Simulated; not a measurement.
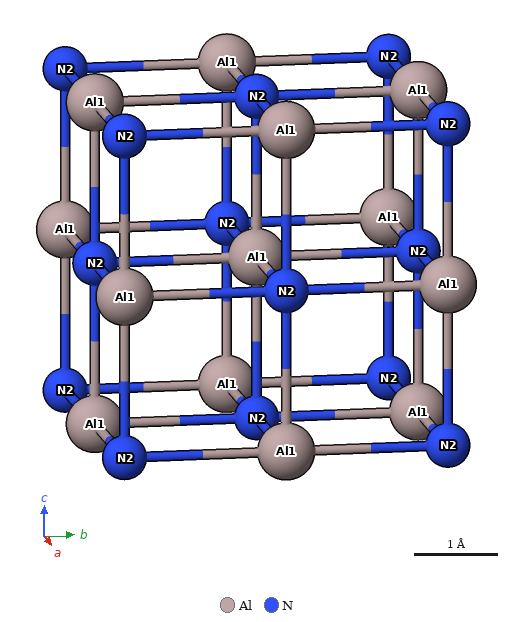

The starting structure (ball-and-stick view of the cell 4 times as large as that of the calculation, set on its symmetry axes, seen slightly off an axis; atoms are numbered from 1 in the order of the input). Near neighbours in the crystal (not all of them lie inside the picture): Al has 6 N at 1.99 Å; N has 6 Al at 1.99 Å.

**AlN: geometry relaxation**

The run: geometry relaxation of AlN (Fm-3m, 2 atoms in the cell). Method and program: DFT r2SCAN, scalar-relativistic, plane waves, PAW, no spin polarisation.

The structure derives from a Materials Project entry. Figures and captions count atoms from 1; the log counts them from 0 in places.

Input
```yaml
crystal:
  lattice:
    - [0.0, 1.986998021, 1.986998021]
    - [1.986998021, 0.0, 1.986998021]
    - [1.986998021, 1.986998021, 0.0]
  atoms:
    - { symbol: Al, position: [0.5, 0.5, 0.5] }
    - { symbol: "N", position: [0.0, 0.0, 0.0] }
basis:
  ecutwfc: 500
kpoints:
  mp_grid: { grid: [10, 10, 10] }
hamiltonian:
  xc: r2scan
scf:
  occupations: { method: fixed }
output:
  forces: true
  stress: true
  eigenvalues: true
relax:
  adjacent_minimum: "off"
  f_tol: 0.002
  max_steps: 60
  cell: { stress_tol: 0.02, p_target: 14.5 }
```

Launched with:
```bash
dft run input.yaml --threads 1 --pin off --max-ram 2560MiB --backend cpu --events-out ev --progress --plain --runs-dir out
```

What the program printed
```
Engine: dft, x86_64-unknown-linux-gnu
Pseudopotentials: kind: paw
Pseudopotential: Al, paw, valence charge 3, recommended cutoff 500 eV (meta_gga), Al.paw
Pseudopotential: N, paw, valence charge 5, recommended cutoff 500 eV (meta_gga), N.paw
Functional definition: r2SCAN
  parameter k0 = 0.174
  parameter k1 = 0.065
  parameter a1 = 4.9479
  exchange = r2scan_x(k0 = k0, k1 = k1, a1 = a1)
  correlation = r2scan_c
Crystal: 2 atoms, lattice volume = 15.690 Å³
Basis set: ecut = 500 eV, 411 PW (Γ), exchange–correlation on 96×96×96 points (64 copies of the dense FFT grid, shifted against one another)
Bands: 8, of which v1, the nominal top of the filled ones, is band 4 counted from 1 (3 counted from 0)
Symmetry: 48 space group operations
Space group: Fm-3m (ITA 225), of the structure as read, at distance tolerance 2.5e-5 Å
k-points: 47 of 1000
Non-local potential: Al, projectors of the file, l = 0: 2, l = 1: 2, l = 2: 1
Non-local potential: N, projectors of the file, l = 0: 2, l = 1: 2, l = 2: 1
PAW form: soft (Blöchl's): semilocal exchange-correlation on the pseudo side does not see the compensation charge
PAW frozen core: Al, regenerated for the run's functional (the file was generated under x = pbe(κ = 0.804, μ = 0.2195149727645171), c = pbe(β = 0.06672455060314922))
PAW frozen core: N, regenerated for the run's functional (the file was generated under x = pbe(κ = 0.804, μ = 0.2195149727645171), c = pbe(β = 0.06672455060314922))
PAW one-centre angular grid: Al, 302 points (default); XC on 160 Gauss nodes
PAW one-centre angular grid: N, 302 points (default); XC on 160 Gauss nodes
Initial density: superposition of atomic densities (neutral atoms: chi_scale 0, normalization atom), corrected by the library's trained network
Initial wavefunctions: pseudopotential atomic-orbital guess
Functional: x = r2scan, c = r2scan; τ floored in thin density (d = 2e-4 eV/Å³)
SCF iter   1: F=—  HF=-927.973535 eV  |F-HF|=—  |Δ(HF+E_count)|=         —  Δρ=7.03e-3  dr2=7.24e-3  dr2_τ=1.90e-1  ethr=1.77e-3  ⟨swp⟩=4.3  Hψ=2264  notcnv=0  defer=74
preconditioner: auto → none  [insulator: Δε(μ)=5.726 eV  Ē_g=18.757 eV  n_scr=0 (ndim 8)  ℏωp=26.5 eV  f_vac=0.000  ε∞_Penn≈3.0]
SCF iter   2: F=—  HF=-928.114839 eV  |F-HF|=—  |Δ(HF+E_count)|=   1.41e-1  Δρ=5.52e-3  dr2=3.03e-3  dr2_τ=7.39e-5  ethr=9.05e-5  ⟨swp⟩=3.0  Hψ=1104  notcnv=0  defer=88
SCF iter   3: F=—  HF=-928.115352 eV  |F-HF|=—  |Δ(HF+E_count)|=   5.13e-4  Δρ=2.42e-3  dr2=9.50e-4  dr2_τ=3.72e-5  ethr=3.79e-5  ⟨swp⟩=2.6  Hψ=704  notcnv=0  defer=89
SCF iter   4: F=—  HF=-928.115313 eV  |F-HF|=—  |Δ(HF+E_count)|=   3.96e-5  Δρ=3.93e-4  dr2=2.04e-5  dr2_τ=9.65e-6  ethr=1.19e-5  ⟨swp⟩=2.4  Hψ=665  notcnv=0  defer=89
SCF iter   5: F=—  HF=-928.115310 eV  |F-HF|=—  |Δ(HF+E_count)|=   2.77e-6  Δρ=1.17e-4  dr2=1.81e-6  dr2_τ=2.92e-8  ethr=2.55e-7  ⟨swp⟩=2.3  Hψ=559  notcnv=0  defer=31
SCF iter   6: F=—  HF=-928.115310 eV  |F-HF|=—  |Δ(HF+E_count)|=   2.21e-7  Δρ=2.93e-5  dr2=1.24e-7  dr2_τ=2.29e-9  ethr=2.27e-8  ⟨swp⟩=2.4  Hψ=535  notcnv=0  defer=31
SCF iter   7: F=-928.115310 eV  HF=-928.115310 eV  |F-HF|=3.59e-10  |Δ(HF+E_count)|=   1.93e-8  Δρ=2.61e-6  dr2=8.32e-10  dr2_τ=1.84e-11  ethr=1.25e-9  ⟨swp⟩=6.3  Hψ=1972  notcnv=0
SCF 1 converged in 7 iterations: F = -928.115310 eV  dr2 = 8.32e-10
  greatest PAW one-centre occupation: 0.795 electrons in one spin orbital (limit 2), on the N atom at site 1 (counted from 0), in its partial waves of l = 0
relax step   1: F+E_penalty+E_count = -928.11530951 eV  Δ(F+E_penalty+E_count) = +0.000e0 eV  max|allowed force component| = 2.695e-30 eV/Å  Δτ_max = 0.0000 Å  P = +14.467 GPa  Ω = 15.690 Å³  (7 SCF iters, dr2 threshold 1.00e-7 eV, accepted)
Crystal: 2 atoms, lattice volume = 15.689 Å³
Initial density: handed on by an earlier stage of this run
Initial wavefunctions: those handed on with the density
iter 1 solved again at ethr=3.13e-10 eV; its pass at ethr=3.10e-3 eV (dr2=2.50e-8 eV) is discarded
SCF iter   1: F=—  HF=-928.115239 eV  |F-HF|=—  |Δ(HF+E_count)|=         —  Δρ=1.27e-5  dr2=2.47e-8  dr2_τ=1.41e-8  ethr=3.13e-10  ⟨swp⟩=1.0  Hψ=2583  notcnv=0
preconditioner: auto → none  [insulator: Δε(μ)=5.926 eV  Ē_g=18.755 eV  n_scr=0 (ndim 8)  ℏωp=26.5 eV  f_vac=0.000  ε∞_Penn≈3.0]
SCF iter   2: F=-928.115239 eV  HF=-928.115239 eV  |F-HF|=2.17e-10  |Δ(HF+E_count)|=   3.15e-9  Δρ=2.79e-6  dr2=4.86e-10  dr2_τ=7.79e-10  ethr=3.50e-11  ⟨swp⟩=2.9  Hψ=1417  notcnv=0
SCF 2 converged in 2 iterations: F = -928.115239 eV  dr2 = 4.86e-10
relax step   2: F+E_penalty+E_count = -928.11523895 eV  Δ(F+E_penalty+E_count) = +7.056e-5 eV  max|allowed force component| = 4.766e-31 eV/Å  Δτ_max = 0.0000 Å  P = +14.483 GPa  Ω = 15.689 Å³  energy of the carried Pulay correction = +1.534e-7 eV  (2 SCF iters, dr2 threshold 2.80e-9 eV, accepted)
Initial wavefunctions: pseudopotential atomic-orbital guess (no wavefunctions were taken with the density)
iter 1 solved again at ethr=1.05e-8 eV; its pass at ethr=3.10e-3 eV (dr2=8.41e-7 eV) is discarded
SCF iter   1: F=—  HF=-928.115239 eV  |F-HF|=—  |Δ(HF+E_count)|=         —  Δρ=2.81e-6  dr2=4.96e-10  dr2_τ=7.91e-10  ethr=1.05e-8  ⟨swp⟩=3.0  Hψ=3418  notcnv=0  defer=76
SCF iter   2: F=—  HF=-928.115239 eV  |F-HF|=—  |Δ(HF+E_count)|=  3.59e-11  Δρ=1.16e-6  dr2=1.33e-10  dr2_τ=1.55e-11  ethr=6.20e-12  ⟨swp⟩=2.5  Hψ=551  notcnv=0  defer=76
SCF iter   3: F=—  HF=-928.115239 eV  |F-HF|=—  |Δ(HF+E_count)|=  7.69e-11  Δρ=7.47e-7  dr2=5.42e-11  dr2_τ=1.28e-11  ethr=1.66e-12  ⟨swp⟩=2.0  Hψ=559  notcnv=0  defer=76
SCF iter   4: F=-928.115239 eV  HF=-928.115239 eV  |F-HF|=1.14e-13  |Δ(HF+E_count)|=  1.00e-11  Δρ=7.50e-8  dr2=6.75e-13  dr2_τ=7.18e-14  ethr=1.00e-12  ⟨swp⟩=7.0  Hψ=2404  notcnv=0
SCF 3 converged in 4 iterations: F = -928.115239 eV  dr2 = 6.75e-13
relax step   3: F+E_penalty+E_count = -928.11523895 eV  Δ(F+E_penalty+E_count) = -1.286e-10 eV  max|allowed force component| = 4.355e-31 eV/Å  Δτ_max = 0.0000 Å  P = +14.483 GPa  Ω = 15.689 Å³  stress off target by 1.68e-2 GPa  SCF on the basis re-selected at this cell (its energy is not comparable with the rows above)  (4 SCF iters)
```

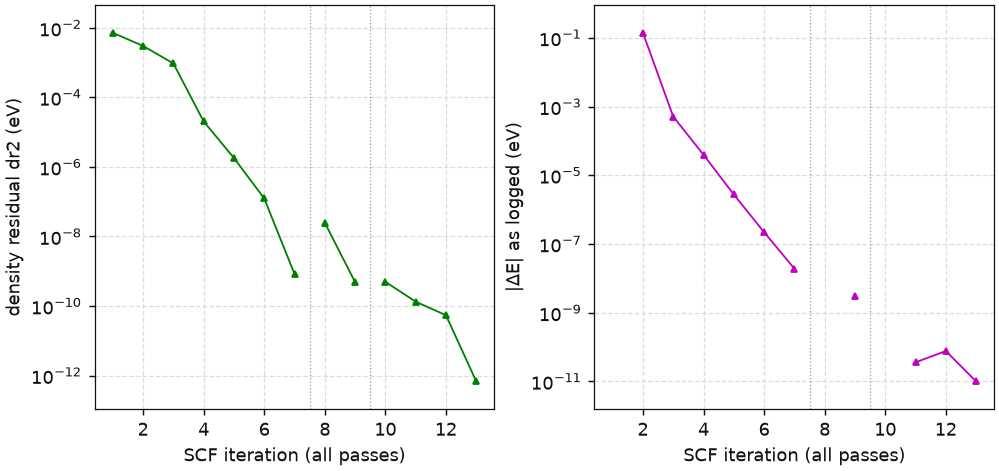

Convergence of the self-consistent field: density residual dr2 and size of the energy change against the SCF iteration. The dotted lines part the SCF passes of the relaxation: geometry steps, rejected trials and re-solves on a re-selected basis. The passes take 7, 2 and 4 iterations.

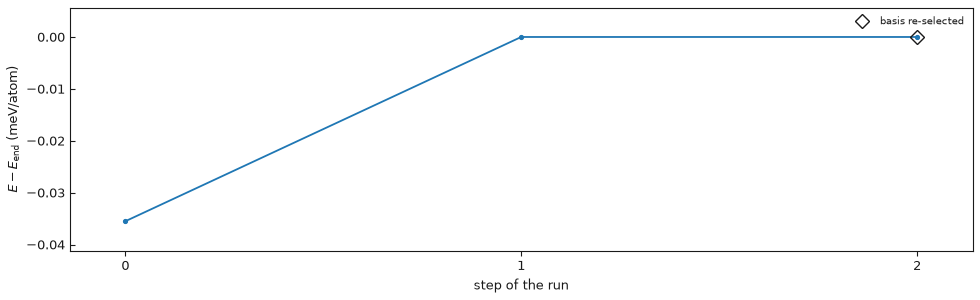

Progress of the relaxation, step by step (the first geometry is step 0 here and step 1 in the log). The atoms keep their places (all moves are under 0.005 Å). The lattice vectors keep their values. The space group stays Fm-3m (No. 225). The energy rises by next to nothing (0.0 meV per atom) in 1 geometry step. With the target pressure of 14.5 GPa, the enthalpy E + pV changes by +0.0 meV per atom. All forces vanish by symmetry, so only the cell relaxes. Pressure: 14.47 GPa at the start and 14.48 GPa at the end. A last SCF at the same geometry on a re-selected plane-wave basis shifts the energy by next to nothing (0.0 meV per atom).

```
basis re-selected at this cell: Δ(F+E_penalty+E_count) = -1.286e-10 eV, ΔP = -0.000 GPa vs the last step (what re-selecting the basis moved, of the pressure what is left beyond the Pulay correction that the steps carried, after the strain that the cell walked since its last selection, with what the two solves' SCF thresholds leave and, on support functions, any second-order correction that the steps lacked; it is no measure of the basis error at this ecutwfc). This SCF's stress stands 1.68e-2 GPa from its target on what of the cell is left free (relax.cell.stress_tol is 2.00e-2 GPa) and its largest allowed force component is 4.36e-31 eV/Å (relax.f_tol is 2.00e-3 eV/Å): within both
SCF converged after 4 iterations
Free energy (F): -928.115239 eV
Harris-Foulkes:  -928.115239 eV  (|F-HF|=1.14e-13)
Internal energy: -928.115239 eV  (E = F + TS)
E sigma→0 (E₀):  -928.115239 eV
Fermi energy:    11.789362 eV
--- Per-component energies (eV) ---
  E_band       = 39.491850
  E_kinetic    = 166.902915
  E_local      = -164.951120  (includes V_loc(G=0)·N_el)
  E_nonlocal   = 53.513917
  E_hartree    = 61.710658
  E_xc         = -101.026434
  E_vxc        = -122.233600  (∫ρ·V_xc dr)
  E_paw        = -602.517991  (= ΣΔE_a)
  E_vpaw       = -23.641764  (= ΣTr[D̂ρ^β])
  E_aug_tail   = 0.000023  (compensation charges beyond the density's cutoff)
  E_vtau       = 6.480151  (kinetic-family band-sum trace: ∫τ·v_τ [+ j·A + Jᵃ·Aᵃ] dr)
  E_ewald      = -341.657534
  E_core_change = -0.089673  (= ΣΔE_core)
  E_smearing   = -0.000000  (= −TS)
  E_closure    = -0.000000  (closes the sum)
  Σ components = -928.115239   (vs F -928.115239, Δ=0.00e0)
--- Forces (eV/Å), atoms counted from 1 ---
  atom   1  Al     0.00000000    -0.00000000    -0.00000000
  atom   2  N     -0.00000000     0.00000000     0.00000000
  max |Σ_I F_I| component: 5.75e-31 eV/Å
--- Stress (GPa, compression-positive) ---
       14.483216      -0.000000      -0.000000
       -0.000000      14.483216      -0.000000
       -0.000000      -0.000000      14.483216
  P = ⅓ Tr σ = 14.4832 GPa (144.832 kbar)
--- Band table (eV; the first three rows and the last of 47) ---
  k-point 0: bands = ["-7.0863", "11.7894", "11.7894", "11.7894", "19.0529", "24.8843", "24.8843", "24.8843"]
  k-point 1: bands = ["-6.8676", "10.7483", "11.6475", "11.6475", "19.6565", "24.0730", "25.2342", "25.2342"]
  k-point 2: bands = ["-6.2324", "8.4847", "11.3037", "11.3037", "20.1389", "23.8704", "25.6186", "25.6186"]
  k-point 46: bands = ["-2.4574", "5.0561", "6.4069", "7.7923", "20.8899", "22.1110", "25.2514", "26.4137"]
--- Relaxed structure (2 steps of the walk, 2 accepted, 1 SCFs on fresh bases) ---
  F+E_penalty+E_count = -928.11523895 eV   max|allowed force component| = 4.355e-31 eV/Å   (the final SCF, on the basis selected at the relaxed cell)
  cell:  # Å, volume = 15.6892 Å³
    - [-9.468609430758003e-35, 1.9869649813536785, 1.9869649813536785]
    - [1.9869649813536785, -5.010158901974362e-35, 1.9869649813536785]
    - [1.9869649813536785, 1.9869649813536785, -9.55382256167923e-35]
  atoms:
    - { symbol: Al, position: [0.5, 0.5, 0.5] }
    - { symbol: N, position: [5.206019421212162e-37, -4.41722859981638e-37, -2.5241306284665027e-37] }
```

Trajectory as extended XYZ (Å, eV, eV/Å), 3 frames, from step=1 to step=3
```
2
Lattice="0.0000 1.9870 1.9870 1.9870 0.0000 1.9870 1.9870 1.9870 0.0000" Properties=species:S:1:pos:R:3:forces:R:3 step=1 energy=-928.11531 pressure_GPa=14.47
Al    1.9870    1.9870    1.9870    0.0000   0.0000   0.0000
N     0.0000    0.0000    0.0000    0.0000   0.0000   0.0000
2
Lattice="0.0000 1.9870 1.9870 1.9870 0.0000 1.9870 1.9870 1.9870 0.0000" Properties=species:S:1:pos:R:3:forces:R:3 step=2 energy=-928.11524 pressure_GPa=14.48
Al    1.9870    1.9870    1.9870    0.0000   0.0000   0.0000
N     0.0000    0.0000    0.0000    0.0000   0.0000   0.0000
2
Lattice="0.0000 1.9870 1.9870 1.9870 0.0000 1.9870 1.9870 1.9870 0.0000" Properties=species:S:1:pos:R:3:forces:R:3 step=3 energy=-928.11524 pressure_GPa=14.48
Al    1.9870    1.9870    1.9870    0.0000   0.0000   0.0000
N     0.0000    0.0000    0.0000    0.0000   0.0000   0.0000
```

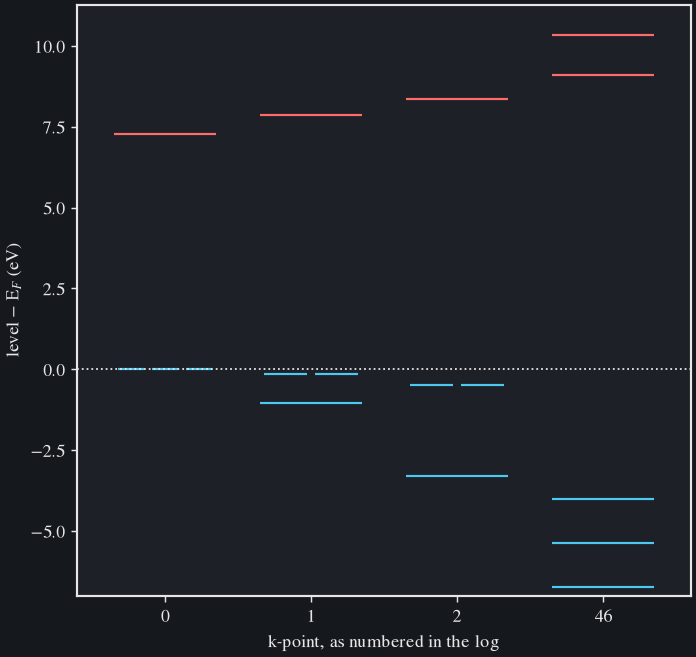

Kohn–Sham levels near the Fermi level (dotted) at the few k-points that the log prints; levels within 0.02 eV of each other stand side by side. Among these points the highest filled and lowest empty levels are 7.26 eV apart; the gap on the full mesh, 5.93 eV, has an edge at a point that isn't printed.

Summary

| quantity | value |
| --- | --- |
| outcome | converged |
| space group (tolerance 0.01 Å) | Fm-3m (225) |
| electrons treated | 8 |
| free energy | −928.1152 eV |
| Fermi energy | 11.789 eV |
| gap on the k-point mesh | 5.93 eV |
| pressure | 14.48 GPa |
| final volume | 15.69 Å³ |
| largest force (length of the vector) at the end | under 0.001 eV/Å |
| final cell | a = 2.810 Å, b = 2.810 Å, c = 2.810 Å, α = 60.00°, β = 60.00°, γ = 60.00° |
| hardware | 1 thread of Intel Xeon @ 2.70GHz, 189 GiB of memory available, shared host |
| wall time | 6.5 s |
| peak memory | 0.36 GiB |

The cell was relaxed to the target pressure of the input; what is minimised is then the enthalpy E + pV.
